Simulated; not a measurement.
# Sr2Nb2O7 (Cmc2_1): spin-orbit coupling beyond the local functionals

Aim: the spin-orbit change of the gap of Sr2Nb2O7 (Cmc2_1).

Program: an electronic-structure code. Level of theory: density functionals with and without spin-orbit coupling, plane waves, PAW. Results are calculated unless marked as measured.

### 1. The structure

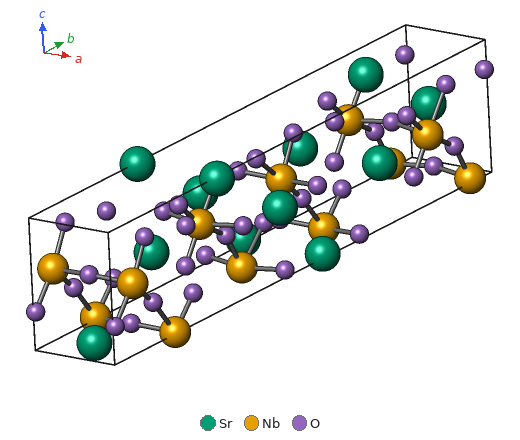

Start, viewed slightly off an axis; strontium teal, niobium orange, oxygen purple. This picture shows the conventional cell, with its axes. Some periodic images of atoms are drawn too.

Geometry: measured cell, ions relaxed with LDA. The runs that relaxed it are not among those shown. The default PAW set here is soft_2. Its files were made with PBE.

### 2. HSE06, 4×4×2 mesh

This step: DFT, HSE06, plane waves, PAW.

Contents of input.yaml:

```yaml
crystal:
  lattice:
    - [1.9665, -13.363, 0.0]
    - [1.9665, 13.363, 0.0]
    - [0.0, 0.0, 5.683]
  atoms:
    - { symbol: Sr, position: [0.5521877735, 0.4478122265, 0.5350979701] }
    - { symbol: Sr, position: [0.4478122265, 0.5521877735, 0.0350979701] }
    - { symbol: Sr, position: [0.2884570159, 0.7115429841, 0.4875494494] }
    - { symbol: Sr, position: [0.7115429841, 0.2884570159, 0.9875494494] }
    - { symbol: Nb, position: [0.1606484813, 0.8393515187, 0.5150898079] }
    - { symbol: Nb, position: [0.8393515187, 0.1606484813, 0.0150898079] }
    - { symbol: Nb, position: [0.9434264842, 0.0565735158, 0.5349215033] }
    - { symbol: Nb, position: [0.0565735158, 0.9434264842, 0.0349215033] }
    - { symbol: O, position: [0.0935471133, 0.9064528867, 0.3315407553] }
    - { symbol: O, position: [0.9064528867, 0.0935471133, 0.8315407553] }
    - { symbol: O, position: [0.2020724294, 0.7979275706, 0.2582045411] }
    - { symbol: O, position: [0.7979275706, 0.2020724294, 0.7582045411] }
    - { symbol: O, position: [0.5473132226, 0.4526867774, 0.0581390819] }
    - { symbol: O, position: [0.4526867774, 0.5473132226, 0.5581390819] }
    - { symbol: O, position: [0.9940311537, 0.0059688463, 0.2826369759] }
    - { symbol: O, position: [0.0059688463, 0.9940311537, 0.7826369759] }
    - { symbol: O, position: [0.8925161746, 0.1074838254, 0.3171551388] }
    - { symbol: O, position: [0.1074838254, 0.8925161746, 0.8171551388] }
    - { symbol: O, position: [0.3501854685, 0.6498145315, 0.0412420124] }
    - { symbol: O, position: [0.6498145315, 0.3501854685, 0.5412420124] }
    - { symbol: O, position: [0.7875113644, 0.2124886356, 0.234822764] }
    - { symbol: O, position: [0.2124886356, 0.7875113644, 0.734822764] }
kpoints:
  mp_grid: { grid: [4, 4, 2] }
  band_path:
    path:
      - [0.0, 0.0, 0.0]
      - [-0.5, 0.5, 0.0]
      - [-0.25541402, 0.74458598, 0.0]
      - [0.25541402, 0.25541402, 0.0]
      - [0.0, 0.0, 0.5]
      - [0.25541402, 0.25541402, 0.5]
      - [-0.25541402, 0.74458598, 0.5]
      - [-0.5, 0.5, 0.5]
      - [0.0, 0.5, 0.0]
    npoints: 1
hamiltonian:
  xc: hse06
scf:
  occupations: { method: fixed }
  n_extra_bands: 11
output:
  eigenvalues: true
```

Started as:

```bash
$ dft run input.yaml --threads 24 --pin off --max-ram 82944MiB --backend cuda --events-out ev --progress --plain --runs-dir out --devices 1 --max-vram 78GiB
```

Numbers of over 12 decimals in the logs are rounded to 6 here.

What it wrote:

```text
basis.fft_grid_basis auto: the FFT boxes are laid along the combinations [[1, 1, 0], [0, 1, 0], [0, 0, 1]] of the cell's own vectors, 3.933, 13.507 and 5.683 Å long. The dense box has 27×96×40 points. Along the cell's own vectors, as sized, it would have 96×96×40, 3.56 times as many. Of the 4 symmetry operations that the crystal satisfies within crystal.symmetry.tolerance (time reversal apart; of a slab, those that k [...]
scf.n_extra_bands = 11 over 88 filled bands (N_el = 176.0): the run solves 99 bands
GPUs: using 1 of 1 available (devices: 1).
Engine: dft, aarch64-unknown-linux-gnu
Pseudopotentials: kind: paw
Pseudopotential: Sr, paw, valence charge 10, recommended cutoff 420 eV (normal), Sr.paw
Pseudopotential: Nb, paw, valence charge 13, recommended cutoff 420 eV (normal), Nb.paw
Pseudopotential: O, paw, valence charge 6, recommended cutoff 420 eV (normal), O.paw
Functional definition: HSE06
  parameter a = 0.25
  parameter omega = 0.11/bohr
  exchange = pbe_x - a*pbe_x_sr(omega) + a*exact_x_sr(omega)
  correlation = pbe_c
davidson cushion auto → on  (no smearing: the cushion is to keep the highest requested band from converging to the state above it; pin scf.eigensolver.cushion to override)
[...]
Crystal: 22 atoms, lattice volume = 298.680 Å³
Basis set: ecut = 420 eV, 5889 PW (Γ), FFT grids on a1+a2, a2, a3
Bands: 99, of which v1, the nominal top of the filled ones, is band 88 counted from 1 (87 counted from 0)
Symmetry: 4 space group operations
Space group: Cmc21 (ITA 36), of the structure as read, at distance tolerance 6.7e-5 Å
k-points: 14 of 32
Non-local potential: Sr, projectors of the file, l = 0: 3, l = 1: 2, l = 2: 2
Non-local potential: Nb, projectors of the file, l = 0: 3, l = 1: 2, l = 2: 2, l = 3: 1
Non-local potential: O, projectors of the file, l = 0: 2, l = 1: 2, l = 2: 1
PAW form: soft (Blöchl's): semilocal exchange-correlation on the pseudo side does not see the compensation charge
PAW frozen core: Sr, regenerated for the run's functional, and the local potential with it (the file was generated under x = pbe(κ = 0.804, μ = 0.219515), c = pbe(β = 0.066725))
PAW frozen core: Nb, regenerated for the run's functional, and the local potential with it (the file was generated under x = pbe(κ = 0.804, μ = 0.219515), c = pbe(β = 0.066725))
PAW frozen core: O, regenerated for the run's functional, and the local potential with it (the file was generated under x = pbe(κ = 0.804, μ = 0.219515), c = pbe(β = 0.066725))
PAW one-centre angular grid: Sr, 110 points (default); XC on 64 Gauss nodes
PAW one-centre angular grid: Nb, 590 points (default); XC on 64 Gauss nodes
PAW one-centre angular grid: O, 110 points (default); XC on 96 Gauss nodes
[...]
preconditioner: auto → none  [insulator: Δε(μ)=2.714 eV  Ē_g=11.519 eV  n_scr=78 (ndim 8)  ℏωp=25.1 eV  f_vac=0.063]
SCF iter   2: F=—  HF=-40359.859543 eV  |F-HF|=—  |Δ(HF+E_count)|=   2.73e-2  Δρ=4.68e-3  dr2=1.87e-1  ethr=4.50e-5  ⟨swp⟩=5.7  Hψ=4370  notcnv=0
[...]
SCF iter   4: F=-40359.827557 eV  HF=-40359.827560 eV  |F-HF|=3.42e-6  |Δ(HF+E_count)|=   6.50e-4  Δρ=5.57e-4  dr2=5.95e-4  ethr=3.66e-6  ⟨swp⟩=3.0  Hψ=3488  notcnv=0
[...]
hybrid outer 1: dexx = +1.057e-1 eV, tail = 1.93e-4 eV
[...]
SCF 3 converged in 5 iterations: F = -40376.080699 eV  dr2 = 6.21e-8
hybrid outer 2: dexx = +4.753e-6 eV, tail = 1.74e-7 eV, Δε = 2.94e-3 eV (about 9.72e-5 eV left of the loop's levels)
[...]
Frozen-core exchange: fock
Harris-Foulkes:  -40376.080699 eV  (|F-HF|=4.25e-8)
Internal energy: -40376.080699 eV  (E = F + TS)
E sigma→0 (E₀):  -40376.080699 eV
Fermi energy:    7.429150 eV
--- Per-component energies (eV) ---
  E_band       = -1259.271303
  E_kinetic    = 5044.491719
  E_local      = -12155.700491  (includes V_loc(G=0)·N_el)
  E_nonlocal   = 1910.178982
  E_hartree    = 4100.656787
  E_xc         = -1955.829637
  E_vxc        = -2256.023923  (∫ρ·V_xc dr)
  E_exx        = -512.557595  (= α·E_x^exact, valence–valence)
  E_paw        = -25268.785847  (= ΣΔE_a)
  E_vpaw       = -978.447881  (= ΣTr[D̂ρ^β])
  E_aug_tail   = 0.034011  (compensation charges beyond the density's cutoff)
  E_ewald      = -11535.037041
  E_core_change = -3.531586  (= ΣΔE_core)
  E_smearing   = -0.000000  (= −TS)
  E_closure    = -0.000000  (closes the sum)
  Σ components = -40376.080699   (vs F -40376.080699, Δ=0.00e0)
--- Band table (eV; the first three rows and the last of 14) ---
  k-point 0: bands = ["-50.3805", "-50.3792", "-50.0775", "-50.0775", "-26.6896", "-26.6697", "-26.2964", "-26.2465", "-25.3038", "-25.2815", "-25.1968", "-25.1677", "-25.1114", "-25.1063", "-24.9955", "-24.9927", "-24.9542", "-24.9476", "-24.7642", "-24.7641", "-11.5715", "-11.4932", "-11.1927", "-11.1247", "-10.8088", "-10.8004", "-10.5489", "-10.4633", "-10.4545", "-10.2790", "-10.0608", "-9.9222", "-9.8856", "-9. [...]
  k-point 1: bands = ["-50.3799", "-50.3799", "-50.0775", "-50.0775", "-26.6884", "-26.6884", "-26.2739", "-26.2739", "-25.2855", "-25.2855", "-25.1782", "-25.1782", "-25.1088", "-25.1088", "-24.9928", "-24.9928", "-24.9485", "-24.9485", "-24.7640", "-24.7640", "-11.6680", "-11.6680", "-11.1825", "-11.1825", "-10.8047", "-10.8047", "-10.5181", "-10.5181", "-10.3593", "-10.3593", "-9.9082", "-9.9082", "-9.7605", "-9.7 [...]
  k-point 2: bands = ["-50.3788", "-50.3775", "-50.0758", "-50.0758", "-26.6803", "-26.6578", "-26.2749", "-26.2394", "-25.2989", "-25.2774", "-25.2066", "-25.2064", "-25.1915", "-25.1634", "-24.9914", "-24.9896", "-24.9500", "-24.9457", "-24.8591", "-24.8589", "-11.3678", "-11.1096", "-10.9030", "-10.8224", "-10.6441", "-10.5265", "-10.4573", "-10.3623", "-10.3214", "-10.3126", "-10.1819", "-9.8941", "-9.8200", "-9. [...]
  k-point 13: bands = ["-50.3799", "-50.3799", "-50.0775", "-50.0775", "-26.6884", "-26.6884", "-26.2739", "-26.2739", "-25.2856", "-25.2856", "-25.1781", "-25.1781", "-25.1088", "-25.1088", "-24.9931", "-24.9931", "-24.9483", "-24.9483", "-24.7640", "-24.7640", "-11.6659", "-11.6659", "-11.1846", "-11.1846", "-10.8133", "-10.8133", "-10.5643", "-10.5643", "-10.2005", "-10.2005", "-10.0692", "-10.0692", "-9.7037", "- [...]
```

The job ended after 26 s (1 × NVIDIA GB200 (shared by 2 runs) with 24 threads of Arm Neoverse V2, shared host; peak memory 2.8 GiB).

This step gave:

| Property | Result |
| --- | --- |
| gap | 4.113 eV |
| valence top at | k = (0.000, 0.500, 0.000) |
| conduction bottom at | Γ |
| least direct gap | 4.216 eV |
| exact-exchange fraction | 0.25 |

The gap is indirect, with the least direct gap 0.10 eV higher.

### 3. HSE06+SOC, 4×4×2 mesh

The many-body steps leave out spin-orbit coupling, so its effect is taken from a two-component run, with twice the bands.

This step: DFT, HSE06 with spin-orbit coupling, plane waves, PAW.

input.yaml: that of step 2 with these lines changed.

```diff
@@ -46,3 +46,6 @@
   occupations: { method: fixed }
-  n_extra_bands: 11
+  n_extra_bands: 22
+magnetization:
+  noncollinear: true
+  spin_orbit: true
 output:
```

What it wrote:

```text
[...]
GPUs: using 1 of 1 available (devices: 1).
[...]
non-collinear run that drives no moment, with spin-orbit: no starting moment large enough to seed its density (crystal.atoms[].spin), no starting occupations that ask for one, no magnetisation constraint and no magnetic field, so the semilocal B_xc is pinned to zero
[...]
Crystal: 22 atoms, lattice volume = 298.680 Å³
Basis set: ecut = 420 eV, 5889 PW (Γ), FFT grids on a1+a2, a2, a3
Bands: 198, of which v1, the nominal top of the filled ones, is band 176 counted from 1 (175 counted from 0)
Symmetry: 4 space group operations + 4 with time reversal
[...]
k-points: 14 of 32
Projection manifold: j_resolved (fully-relativistic pseudo-atomic orbitals)
[...]
hybrid outer 1: dexx = +1.066e-1 eV, tail = 1.52e-4 eV
[...]
SCF 3 converged in 5 iterations: F = -40368.719528 eV  dr2 = 1.73e-8
[...]
```

Wall time 72 s (1 × NVIDIA GB200 (shared by 2 runs) with 24 threads); peak memory 7.1 GiB; 13 min of CPU time.

This step gave:

* gap: 4.111 eV
* valence top at: k = (0.000, 0.500, 0.000)
* conduction bottom at: Γ
* least direct gap: 4.214 eV
* exact-exchange fraction: 0.25

The gap is that of HSE06.

### 4. Together

Times are wall times on 1 × NVIDIA GB200 (shared by 2 runs) with 24 threads of Arm Neoverse V2, shared host, good to a factor of about two.

```
level  gap (eV)  with coupling (eV)  change (eV)  time  with coupling
HSE06      4.11                4.11       −0.002  26 s           72 s
```

### 5. What came out

| Quantity | Value |
| --- | --- |
| HSE06 | 4.11 eV |
| HSE06+SOC | 4.11 eV |

Spin-orbit coupling changes the gap by −0.002 eV and the least direct gap by −0.002 eV.

[Paths, hosts, dates, memory and timing lines, banners, echoed tables and standing remarks are left out of the program output.]

[Logs are printed without paths, hosts, clocks, repeated set-up lines and the standing remarks that a program may print on its own settings, such as how far it seeks lower states.]

[Runs of the session that timed out or met a known fault of the program may be left out.]

[Cells called generated may have been cut or substituted from an entry of the Crystallography Open Database or the Materials Project.]

[Hosts, paths, dates, database ids (printed as entryN), source tags and the programs' standing remarks are cut or masked in the printed files.]
